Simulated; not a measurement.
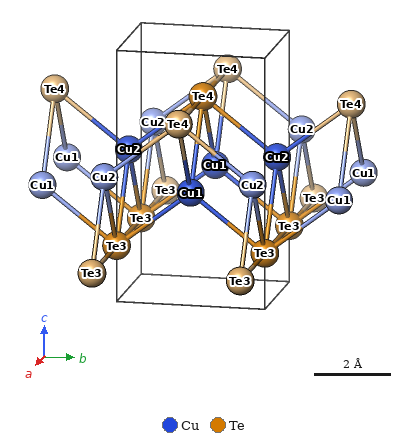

Figure 1. The input geometry (ball-and-stick view of the cell of the calculation, seen slightly off an axis; neighbours outside the cell are drawn fainter; atoms are numbered from 1 in the order of the input).

Single-point calculation of CuTe (part 1 of 2)

CuTe (Pmmn, 4 atoms in the cell), computed with DFT r2SCAN+U+J, scalar-relativistic, plane waves, PAW, U = 3 eV, J = 0.7 eV on Cu atom 1 d; U = 3 eV, J = 0.7 eV on Cu atom 2 d, spin-polarised.

The structure derives from an entry of the Crystallography Open Database. It belongs to a series of runs on one base structure; here: from atoms, default search. Figures and captions count atoms from 1; the log counts them from 0 in places.

## The input
```yaml
crystal:
  lattice:
    - [3.09999976, 0.0, 0.0]
    - [0.0, 4.01999969, 0.0]
    - [0.0, 0.0, 6.85999947]
  atoms:
    - { symbol: Cu, position: [0.0, 0.5, 0.449], spin: 1.0 }
    - { symbol: Cu, position: [0.5, 0.0, 0.551], spin: -1.0 }
    - { symbol: Te, position: [0.0, 0.0, 0.223] }
    - { symbol: Te, position: [0.5, 0.5, 0.777] }
basis:
  ecutwfc: 500
  ecutrho_ratio: 4
kpoints:
  mp_grid: { grid: [6, 5, 3] }
hamiltonian:
  xc: r2scan
  hubbard:
    sites:
      - { site: 0, l: d, u: 3.0, j: 0.7 }
      - { site: 1, l: d, u: 3.0, j: 0.7 }
scf:
  occupations: { method: gaussian, width: 0.05 }
output:
  forces: true
  stress: true
  eigenvalues: true
  populations: true
  hubbard: { sites: [{ site: 0, l: d }, { site: 1, l: d }] }
  write_density: true
  write_potential: true
  elf: true
  volumetric_format: npy
magnetization:
  spin_polarized: true
```

Run on 4 threads of Arm Neoverse V1, 24 GiB of memory available, shared host.

Launch command:
```bash
dft run input.yaml --threads 4 --pin off --max-ram 6144MiB --backend cpu --events-out ev --progress --plain --runs-dir out
```

## The program's output
```
Cu: projections on atomic orbitals take those of the free atom [Ne] 3s2 3p6 3d10 4s1, of charge +0.00 (hamiltonian.pseudopotentials.projection_atoms); the dataset's partial waves leave at most 2.0e-6 of an orbital's norm unspanned inside its sphere
Te: projections on atomic orbitals take those of the free atom [Kr] 4d10 5s2 5p4, of charge +0.00 (hamiltonian.pseudopotentials.projection_atoms); the dataset's partial waves leave at most 7.8e-6 of an orbital's norm unspanned inside its sphere
Engine: dft, aarch64-unknown-linux-gnu
Pseudopotentials: kind: paw
Pseudopotential: Cu, paw, valence charge 19, recommended cutoff 500 eV (meta_gga), Cu.paw
Pseudopotential: Te, paw, valence charge 16, recommended cutoff 500 eV (meta_gga), Te.paw
Functional definition: r2SCAN
  parameter k0 = 0.174
  parameter k1 = 0.065
  parameter a1 = 4.9479
  exchange = r2scan_x(k0 = k0, k1 = k1, a1 = a1)
  correlation = r2scan_c
Crystal: 4 atoms, lattice volume = 85.489 Å³
Basis set: ecut = 500 eV, 2197 PW (Γ), exchange–correlation on 96×120×216 points (64 copies of the dense FFT grid, shifted against one another)
Bands: 44, of which v1, the nominal top of the filled ones, is band 35 counted from 1 (34 counted from 0)
Symmetry: 4 space group operations
Space group: Pmm2 (ITA 25), of the structure as read, at distance tolerance 4.4e-5 Å
Magnetic group: BNS 59.408 (UNI 506), of the structure as read, at distance tolerance 4.4e-5 Å
k-points: 24 of 90 (time reversal used)
Non-local potential: Cu, projectors of the file, l = 0: 3, l = 1: 2, l = 2: 3, l = 3: 1
Non-local potential: Te, projectors of the file, l = 0: 2, l = 1: 2, l = 2: 2, l = 3: 2
PAW form: soft (Blöchl's): semilocal exchange-correlation on the pseudo side does not see the compensation charge
PAW frozen core: Cu, regenerated for the run's functional (the file was generated under x = pbe(κ = 0.804, μ = 0.2195149727645171), c = pbe(β = 0.06672455060314922))
PAW frozen core: Te, regenerated for the run's functional (the file was generated under x = pbe(κ = 0.804, μ = 0.2195149727645171), c = pbe(β = 0.06672455060314922))
PAW one-centre angular grid: Cu, 590 points (default); XC on 160 Gauss nodes
PAW one-centre angular grid: Te, 590 points (default); XC on 160 Gauss nodes
Initial density: superposition of atomic densities (chi_scale 0.1, normalization cell)
Starting moments: Σ|m| = 2 μB on 2 of 4 sites
Starting magnetic order: antiferromagnet; an inversion exchanges its spin sublattices: spin-degenerate at every k-point
Initial wavefunctions: pseudopotential atomic-orbital guess
Functional: x = r2scan, c = r2scan; τ floored in thin density (d = 2e-4 eV/Å³)
SCF iter   1: F=—  HF=-27251.771761 eV  |F-HF|=—  |Δ(HF+E_count)|=         —  Δρ=6.98e-2 (↑6.98e-2 ↓6.98e-2)  dr2=3.94e0  dr2_τ=2.47e-2  dr2_m=2.53e0  M=0.000 μB ∫|m|=0.481 μB  β_m=0.30  ethr=3.10e-3  ⟨swp⟩=6.8  Hψ=8517  notcnv=0  defer=18
preconditioner: auto → Resta (q_TF=auto, 2.639 Å⁻¹)  ε∞=6.2  [insulator: Δε(μ)=0.328 eV  Ē_g=10.252 eV  σ=0.050 eV  W_gap=0.55  n_scr=24 (ndim 8)  ℏωp=23.4 eV  f_vac=0.039  D(μ)=2.44/eV (n_scr^D=16)  ε∞_Penn≈6.2]
spin=Collinear: Resta preconditioning applied to the charge; magnetization (m = ρ↑ − ρ↓) channel mixes plain (no charge-response kernel on spin).
SCF iter   2: F=—  HF=-27251.518663 eV  |F-HF|=—  |Δ(HF+E_count)|=   2.53e-1  Δρ=4.93e-2 (↑4.93e-2 ↓4.93e-2)  dr2=2.96e-1  dr2_τ=1.93e-2  dr2_m=1.84e0  M=0.000 μB ∫|m|=0.262 μB  β_m=0.30  ethr=3.10e-3  ⟨swp⟩=2.0  Hψ=3405  notcnv=0  defer=194  κ⁻¹=1.0e0(r=1)
SCF iter   3: F=—  HF=-27251.642299 eV  |F-HF|=—  |Δ(HF+E_count)|=   1.24e-1  Δρ=3.68e-2 (↑3.68e-2 ↓3.68e-2)  dr2=2.55e-1  dr2_τ=6.80e-3  dr2_m=1.00e0  M=0.000 μB ∫|m|=0.221 μB  β_m=0.30  ethr=4.22e-4  ⟨swp⟩=2.0  Hψ=3280  notcnv=0  defer=194  κ⁻¹=3.7e-3(r=2)
SCF iter   4: F=—  HF=-27251.704068 eV  |F-HF|=—  |Δ(HF+E_count)|=   6.18e-2  Δρ=2.76e-2 (↑2.76e-2 ↓2.76e-2)  dr2=3.33e-2  dr2_τ=3.73e-3  dr2_m=5.84e-1  M=-0.000 μB ∫|m|=0.167 μB  β_m=0.30  ethr=3.65e-4  ⟨swp⟩=2.8  Hψ=3166  notcnv=0  defer=194  κ⁻¹=4.9e-4(r=3)
SCF iter   5: F=—  HF=-27251.752038 eV  |F-HF|=—  |Δ(HF+E_count)|=   4.80e-2  Δρ=2.08e-2 (↑2.08e-2 ↓2.08e-2)  dr2=2.56e-2  dr2_τ=2.05e-3  dr2_m=3.32e-1  M=0.000 μB ∫|m|=0.131 μB  β_m=0.30  ethr=4.75e-5  ⟨swp⟩=2.0  Hψ=2772  notcnv=0  defer=194  κ⁻¹=5.1e-5(r=4)
SCF iter   6: F=—  HF=-27251.779136 eV  |F-HF|=—  |Δ(HF+E_count)|=   2.71e-2  Δρ=1.55e-2 (↑1.55e-2 ↓1.55e-2)  dr2=1.42e-3  dr2_τ=1.17e-3  dr2_m=1.88e-1  M=0.000 μB ∫|m|=0.105 μB  β_m=0.30  ethr=3.66e-5  ⟨swp⟩=2.2  Hψ=3032  notcnv=0  defer=194
Mixer restart at iter 6: flushing history
spin-set hold released at iteration 6 (site moments contracting): the magnetisation degrees of freedom join the quasi-Newton model from the next iteration; the mixer history was flushed
SCF iter   7: F=—  HF=-27251.794292 eV  |F-HF|=—  |Δ(HF+E_count)|=   1.52e-2  Δρ=1.17e-2 (↑1.17e-2 ↓1.17e-2)  dr2=1.73e-4  dr2_τ=6.67e-4  dr2_m=1.07e-1  M=-0.000 μB ∫|m|=0.085 μB  β_m=0.30  ethr=2.03e-6  ⟨swp⟩=2.0  Hψ=3510  notcnv=0  defer=194  κ⁻¹=1.0e0(r=1)
SCF iter   8: F=—  HF=-27251.814375 eV  |F-HF|=—  |Δ(HF+E_count)|=   2.01e-2  Δρ=9.54e-4 (↑9.53e-4 ↓9.54e-4)  dr2=3.24e-5  dr2_τ=1.45e-5  dr2_m=7.08e-4  M=-0.000 μB ∫|m|=0.022 μB  β_m=0.30  ethr=2.47e-7  ⟨swp⟩=3.2  Hψ=4542  notcnv=0  defer=194  κ⁻¹=9.1e-3(r=2)
SCF iter   9: F=—  HF=-27251.814601 eV  |F-HF|=—  |Δ(HF+E_count)|=   2.26e-4  Δρ=3.14e-4 (↑3.14e-4 ↓3.14e-4)  dr2=1.35e-4  dr2_τ=3.24e-7  dr2_m=3.47e-5  M=-0.000 μB ∫|m|=0.014 μB  β_m=0.30  ethr=4.63e-8  ⟨swp⟩=2.1  Hψ=3826  notcnv=0  defer=194  κ⁻¹=2.7e-4(r=3)
SCF iter  10: F=—  HF=-27251.814708 eV  |F-HF|=—  |Δ(HF+E_count)|=   1.07e-4  Δρ=1.38e-4 (↑1.38e-4 ↓1.38e-4)  dr2=1.45e-5  dr2_τ=9.42e-8  dr2_m=1.13e-5  M=-0.000 μB ∫|m|=0.009 μB  β_m=0.30  ethr=4.63e-8  ⟨swp⟩=2.0  Hψ=3542  notcnv=0  defer=194  κ⁻¹=5.2e-5(r=4)
SCF iter  11: F=—  HF=-27251.814767 eV  |F-HF|=—  |Δ(HF+E_count)|=   5.89e-5  Δρ=5.46e-5 (↑5.46e-5 ↓5.46e-5)  dr2=6.04e-6  dr2_τ=2.33e-8  dr2_m=1.05e-6  M=-0.000 μB ∫|m|=0.003 μB  β_m=0.30  ethr=2.07e-8  ⟨swp⟩=2.2  Hψ=3610  notcnv=0  defer=194  κ⁻¹=4.2e-6(r=5)
SCF iter  12: F=—  HF=-27251.814777 eV  |F-HF|=—  |Δ(HF+E_count)|=   1.00e-5  Δρ=4.04e-5 (↑4.04e-5 ↓4.04e-5)  dr2=3.63e-6  dr2_τ=5.38e-9  dr2_m=9.16e-8  M=-0.000 μB ∫|m|=0.001 μB  β_m=0.30  ethr=8.63e-9  ⟨swp⟩=2.8  Hψ=4121  notcnv=0  defer=194  κ⁻¹=1.6e-7(r=6)
SCF iter  13: F=—  HF=-27251.814777 eV  |F-HF|=—  |Δ(HF+E_count)|=   7.91e-8  Δρ=1.64e-5 (↑1.64e-5 ↓1.64e-5)  dr2=5.83e-7  dr2_τ=1.31e-9  dr2_m=4.34e-8  M=-0.000 μB ∫|m|=0.001 μB  β_m=0.30  ethr=5.18e-9  ⟨swp⟩=1.2  Hψ=1936  notcnv=0  defer=194  κ⁻¹=1.3e-7(r=7)
iter 14 did not close the SCF: its close was put off for a magnetic moment that had not settled (scf_convergence_deferred on its scf_iter line)
SCF iter  14: F=-27251.814777 eV  HF=-27251.814777 eV  |F-HF|=7.58e-8  |Δ(HF+E_count)|=   1.08e-8  Δρ=4.89e-6 (↑4.89e-6 ↓4.89e-6)  dr2=2.64e-8  dr2_τ=1.35e-10  dr2_m=4.82e-9  M=-0.000 μB ∫|m|=0.000 μB  β_m=0.30  ethr=1.43e-10  ⟨swp⟩=13.1  Hψ=15237  notcnv=0  κ⁻¹=1.2e-8(r=8)
iter 15 did not close the SCF: its close was put off for a magnetic moment that had not settled (scf_convergence_deferred on its scf_iter line)
SCF iter  15: F=-27251.814777 eV  HF=-27251.814777 eV  |F-HF|=1.35e-8  |Δ(HF+E_count)|=   1.15e-7  Δρ=3.84e-6 (↑3.83e-6 ↓3.84e-6)  dr2=3.30e-8  dr2_τ=5.11e-11  dr2_m=4.15e-10  M=-0.000 μB ∫|m|=0.000 μB  β_m=0.30  ethr=3.78e-11  ⟨swp⟩=6.3  Hψ=12087  notcnv=0  κ⁻¹=4.3e-9(r=8)
iter 16 did not close the SCF: its close was put off for a magnetic moment that had not settled (scf_convergence_deferred on its scf_iter line)
SCF iter  16: F=-27251.814777 eV  HF=-27251.814777 eV  |F-HF|=1.59e-8  |Δ(HF+E_count)|=   1.48e-9  Δρ=3.24e-6 (↑3.24e-6 ↓3.24e-6)  dr2=2.54e-8  dr2_τ=3.13e-11  dr2_m=1.85e-10  M=-0.000 μB ∫|m|=0.000 μB  β_m=0.30  ethr=3.78e-11  ⟨swp⟩=6.0  Hψ=10355  notcnv=0  κ⁻¹=1.7e-7(r=8)
SCF iter  17: F=-27251.814777 eV  HF=-27251.814777 eV  |F-HF|=1.02e-10  |Δ(HF+E_count)|=   6.94e-9  Δρ=5.36e-7 (↑5.12e-7 ↓5.36e-7)  dr2=5.49e-10  dr2_τ=1.02e-12  dr2_m=5.71e-11  M=-0.000 μB ∫|m|=0.000 μB  ethr=3.63e-11  ⟨swp⟩=5.7  Hψ=10447  notcnv=0
SCF 1 converged in 17 iterations: F = -27251.814777 eV  dr2 = 5.49e-10
  greatest PAW one-centre occupation: 1.000 electrons in one spin orbital (limit 2), on the Cu atom at site 0 (counted from 0), in its partial waves of l = 0
```

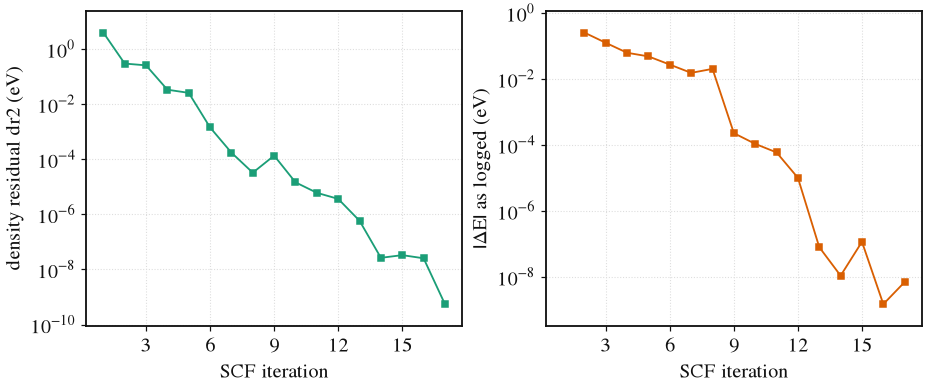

Figure 2. Convergence of the self-consistent field: density residual dr2 and size of the energy change against the SCF iteration. The residual comes down, with one marked jump up, by a factor of about 4, at step 9.

```
WARN: the starting moments were not kept: the SCF closed with an absolute magnetisation of 1.7e-5 μB, where they sum to 2 μB in size (2 sites). That is at most 0.1 of that sum. Measured as dr2_m measures the in/out step, that magnetisation stands 3.0e-11 eV from none, at or under the dr2_threshold of 1.0e-7 eV: it is no larger than a step whose dr2_m would equal this threshold. The system may hold no moment; this SCF shows only that its start led to no more than that. To try another start: raise the starting moments (crystal.atoms[].spin, magnetization.per_species, magnetization.initial_magnetization, or on a non-collinear deck that types none of these the spinor_matrix: blocks that start its atoms; where the total moment is fixed, keep their sum and leave initial_magnetization as it is; typed ones take the place of any that the run laid by itself, positive ones on a crystal's lanthanoids without a Hubbard term where scf.initial_density.shell_occupations: [] is typed) or, if the notice of its spin-set hold's release reads "site moments contracting" or "site moments show no strong build", lengthen the hold (scf.mixing.spin_hold: { on: { confirm: 4 } }). Each may lead to a state that holds a moment. A second SCF, from the converged charge density, with the starting moments and any scf.initial_density.shell_occupations laid on it anew, would have followed, and was not run: the deck does not ask for one (magnetization.retry_lost_moments is false, the default). To let it run, set magnetization.retry_lost_moments: true and run the deck again, where that key's refused combinations let it; where memory then withholds it, that run's warning says so.
this state was not tested for a lower state beside it, because the mixer in use, unlike msr1, does not test its closes by its own steps (another_mixer; see scf.mixing.algorithm and scf.lower_state_search)
SCF converged after 17 iterations
Magnetization: -0.0000 μB (35.0000 up, 35.0000 down)
Absolute magnetization: 0.0000 μB (∫|ρ↑−ρ↓|, with the PAW one-centre terms)
Spin contamination: 0.0000 ħ² per cell (⟨S²⟩ above its minimum at these occupations)
```

The run behind this (4 atoms in its input) needed 27 s (wall time) on 4 threads of Arm Neoverse V1. The machine was shared, so the time is rough. The program was a development build.
